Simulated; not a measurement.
**EuBi3 (R-3m): exchange couplings and spin waves**

Aim: map the magnet EuBi3 (R-3m) on a Heisenberg model by the force theorem, and read spin waves, ordering temperature and anisotropy.

Method: DFT LDA+U (U_eff = 4 eV on Eu 4f), scalar-relativistic, plane waves, PAW.

1 further run of the same task is left out (set aside as unsound or not needed). Runs told in other sessions of the task aren't counted.

## Step 1: The structure to begin with

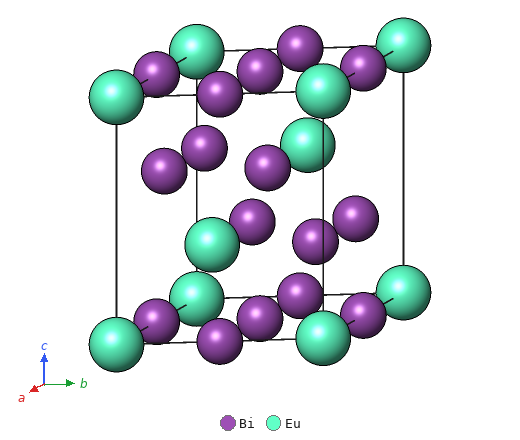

Start, viewed slightly off an axis; bismuth purple, europium green. Atoms on the faces are drawn again on the opposite ones. The cell drawn here is the conventional one.

Structure file:

```
CELL_PARAMETERS angstrom
3.53886 2.04316 2.88003
-3.53886 2.04316 2.88003
0.00000 -4.08633 2.88003
ATOMIC_POSITIONS crystal
Bi 0.00000 0.50000 0.50000
Bi 0.50000 0.50000 0.00000
Bi 0.50000 0.00000 0.50000
Eu 0.00000 0.00000 0.00000
```

The cell is the database one, not relaxed. An earlier run on this cell at LDA+U (U_eff = 4 eV on Eu 4f) gave -3.22 GPa at 31.236 Å³/atom (6×6×6 mesh), no gap, spin moments in the atoms' spheres Eu 6.93 μB. The cell is stretched at this level.

## Step 2: Exchange couplings, spin waves and anisotropy by the force theorem

input.yaml reads:

```yaml
crystal:
  lattice:
    - [3.5388635355, 2.0431638148, 2.8800263126]
    - [-3.5388635355, 2.0431638148, 2.8800263126]
    - [0.0, -4.0863276297, 2.8800263126]
  atoms:
    - { symbol: Bi, position: [0.0, 0.5, 0.5] }
    - { symbol: Bi, position: [0.5, 0.5, 0.0] }
    - { symbol: Bi, position: [0.5, 0.0, 0.5] }
    - { symbol: Eu, position: [0.0, 0.0, 0.0], spin: 7.63 }
basis:
  ecutwfc: 420
  ecutrho_ratio: 4
kpoints:
  mp_grid: { grid: [6, 6, 6] }
  band_path:
    path:
      - [[0.0, 0.0, 0.0], [0.5, 0.0, 0.0], [0.5, -0.5, 0.5], [0.49782469, -0.50217531, 0.49782469]]
      - [[0.49782469, 0.49782469, 0.49782469], [0.0, 0.0, 0.0], [0.5, -0.5, 0.0]]
    npoints: 6
hamiltonian:
  xc: lda
  hubbard: { sites: [{ species: Eu, l: f, u_eff: 4.0 }] }
scf:
  occupations: { method: gaussian, width: 0.05 }
  lower_state_search: "off"
output:
  forces: true
  stress: true
  eigenvalues: true
  populations: true
  hubbard: { sites: [{ species: Eu, l: f }] }
  eigenstates:
    nscf_kmesh: { grid: [6, 6, 6] }
    top_band: c78
    exchange_couplings: { magnetic: [{ site: 3 }] }
    magnetocrystalline_anisotropy: {}
magnetization:
  spin_polarized: true
checkpoint:
  read: start.run
  write: ck
  compress: false
  write_wavefunctions: false
  write_every: 100000
```

It reads its starting density from start.run, saved by an earlier run on this cell.

The run is started by

```sh
> dft run input.yaml --threads 4 --pin off --max-ram 9216MiB --backend cpu --events-out ev --progress --plain --runs-dir out
```

The log of the run (excerpt; [...] marks lines left out):

```text
Warning: checkpoint.read: spin seed differs: saved 6e382e2d1eed…, current c21c7a99fe6f…; the loaded state replaces the seed-built initial guess (but the starting_ns of a DFT+U solve that opens without the state's occupation matrices), so the run may converge into the producing seed's [...]
Warning: RAYON_NUM_THREADS=4 ignored (pool sized by the plan → 4); use --threads N
Bi: projections on atomic orbitals take those of the free atom [Xe 4f14] 5d10 6s2 6p3, of charge +0.00 (hamiltonian.pseudopotentials.projection_atoms); the dataset's partial waves leave at most 4.7e-5 of an orbital's norm unspanned inside its sphere
Eu: projections on atomic orbitals take those of the free atom [Kr 4d10] 4f7 5s2 5p6 5d0 6s2, of charge +0.00 (hamiltonian.pseudopotentials.projection_atoms); the dataset's partial waves leave at most 1.0e-3 of an orbital's norm unspanned inside its sphere
[...]
Pseudopotentials: kind: paw
Pseudopotential: Bi, paw, valence charge 15, recommended cutoff 420 eV (normal), Bi.paw
Pseudopotential: Eu, paw, valence charge 17, recommended cutoff 420 eV (normal), Eu.paw
Functional definition: SPW92
[...]
Crystal: 4 atoms, lattice volume = 124.944 Å³
Basis set: ecut = 420 eV, 2469 PW (Γ)
Bands: 42, of which v1, the nominal top of the filled ones, is band 31 counted from 1 (30 counted from 0)
Symmetry: 12 space group operations
Space group: R-3m (ITA 166), of the structure as read, at distance tolerance 5.0e-5 Å
Magnetic group: BNS 166.97 (UNI 1327), of the structure as read, at distance tolerance 5.0e-5 Å
k-points: 32 of 216
[...]
WARN: output.eigenstates.magnetocrystalline_anisotropy: its error can be most of it. The directions' energies differ by 4.46e-5 eV, and taking the induced magnetisation to first order in the spin–orbit coupling leaves an estimated error of 1.63e-4 eV. Compare self-consistent runs with [...]
Magnetization: 6.9944 μB (34.4972 up, 27.5028 down)
Absolute magnetization: 7.1048 μB (∫|ρ↑−ρ↓|, with the PAW one-centre terms)
Spin contamination: 0.0605 ħ² per cell (⟨S²⟩ above its minimum at these occupations)
Per-site moments (μB) at R_I (Å): [(-0.01117918092844095, 1.456602272831906), (-0.011179180928440455, 1.456602272831906), (-0.011179180928441513, 1.456602272831906), (6.931913779933952, 1.4566022728319061)]
Free energy (F): -44825.073506 eV
[...]
E sigma→0 (E₀):  -44825.071767 eV
Entropy (-TS):   -0.003478 eV (-0.869 meV/atom)
Fermi energy:    11.542112 eV
[...]
--- Forces (eV/Å), atoms counted from 1 ---
  atom   1  Bi     0.00000000    -0.00000000    -0.00000000
  atom   2  Bi     0.00000000     0.00000000     0.00000000
  atom   3  Bi     0.00000000     0.00000000     0.00000000
  atom   4  Eu    -0.00000000     0.00000000     0.00000000
[...]
--- Stress (GPa, compression-positive) ---
       -3.249889       0.000000       0.000000
       -0.000000      -3.249889      -0.000000
        0.000000      -0.000000      -3.174064
  P = ⅓ Tr σ = -3.2246 GPa (-32.246 kbar)
--- Band table (eV; the first three rows and the last of 64) ---
[...]
Occupation matrices written to <dir>
--- Löwdin populations: 4 sites ---
  site symbol       q [e]    m [muB]
     0     Bi     14.9446    -0.0229
     1     Bi     14.9446    -0.0229
     2     Bi     14.9446    -0.0229
     3     Eu     17.0611     7.0611
  spilling = 0.001695 (of n_electrons = 62.000000)
--- Occupation matrices: 1 shell (run DFT+U table (all-electron-ortho-atomic); ε = 3.73e-4) ---
  Eu3 f_4F: site group D3d (-3m)
  Eu3 f_4F up     Tr n = 6.9452  λ = 0.986 0.986 0.987 0.996 0.997 0.997 0.997  [3× x(x2-3y2) 0.33 (T2u 1.00) Eu(0.67) | z3 0.56 (A2u 1.00) A2u(1.00) | 3× z(x2-y2) 0.28 (T1u 1.00) Eu(0.67)]
  Eu3 f_4F dn     Tr n = 0.0139  λ = 0.001 0.001 0.001 0.002 0.003 0.003 0.003  [4× z3 0.25 (T1u 0.75) A2u(0.50) | 3× x(x2-3y2) 0.33 (T2u 1.00) Eu(0.67)]
  Tr n, λ and their labels are of the run-group-symmetrised matrices; stabiliser: 12 of 24 elements of G0×{1,Θ} (closed), max defect 3.2e-15 at τ = 7.9e-5
```

Run time: 98 s. Hardware: 4 threads of Arm Neoverse V2, shared host; peak memory 2.2 GiB.

In short: volume 31.236 Å³/atom, pressure -3.22 GPa, metallic, spin moments in the atoms' spheres Eu 6.93 μB.

The couplings, shell by shell. The energy is minus the sum of J e_i·e_j over ordered pairs of unit vectors, so each pair counts twice and positive J favours parallel moments:

```csv
atom,partner,distance (Å),neighbours,J (meV)
Eu4,Eu4,5.00,6,0.171
Eu4,Eu4,7.06,6,-0.396
Eu4,Eu4,7.08,6,-0.375
Eu4,Eu4,8.64,2,0.023
Eu4,Eu4,8.66,6,0.031
Eu4,Eu4,10.00,6,-0.027
Eu4,Eu4,11.17,12,-0.031
Eu4,Eu4,11.19,12,-0.028
Eu4,Eu4,12.22,6,0.002
Eu4,Eu4,12.25,12,0.001
Eu4,Eu4,12.26,6,0.004
Eu4,Eu4,14.12,6,-0.043
Eu4,Eu4,14.15,6,-0.040
Eu4,Eu4,14.97,6,-0.007
```

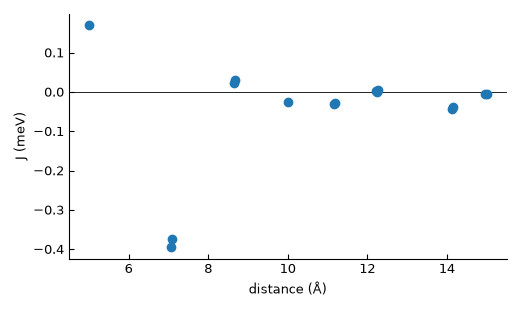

Exchange coupling against distance.

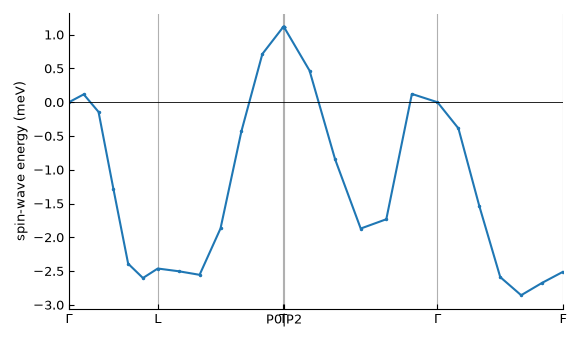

Adiabatic spin waves along the path; negative energies mark an unstable state.

Anisotropy by the force theorem, counted from the first direction:

```csv
direction,energy (meV/cell),spread over meshes (meV/cell)
"(0.00, 0.00, 1.00)",0.0000,0.000
"(1.00, 0.00, 0.00)",0.0389,0.525
"(0.87, 0.50, 0.00)",0.0393,0.535
"(0.71, 0.00, 0.71)",0.0336,0.589
"(0.61, 0.35, 0.71)",0.0446,0.718
```

## Step 3: What came out

```
                       quantity                                value
                strongest shell  Eu–Eu at 7.06 Å, J = -0.396 meV × 6
  highest spin wave on the path                              1.1 meV
mean-field ordering temperature       13 K at q = (0.00, 0.33, 0.33)
                     anisotropy                         not resolved
```

In words: The shell that weighs most is Eu–Eu at 7.06 Å and favours opposed moments. A spin-wave branch goes negative, so this collinear order is unstable against turning the moments. Mean-field theory leaves out fluctuations and tends to put the ordering too high. That wave vector is a spiral, so the temperature belongs to another order than the collinear one typed. The program gives no random-phase temperature (state not lowest). The couplings belong to the order typed, which need not be the compound's real one. The anisotropy, 0.0446 meV per cell, is smaller than its spread over meshes, so no easy axis is named. With a Hubbard U or exact exchange the result depends on the state in which the open shell ends, and a lower one can't be excluded. Spin–orbit coupling enters the anisotropy alone, not the self-consistent state or the couplings.
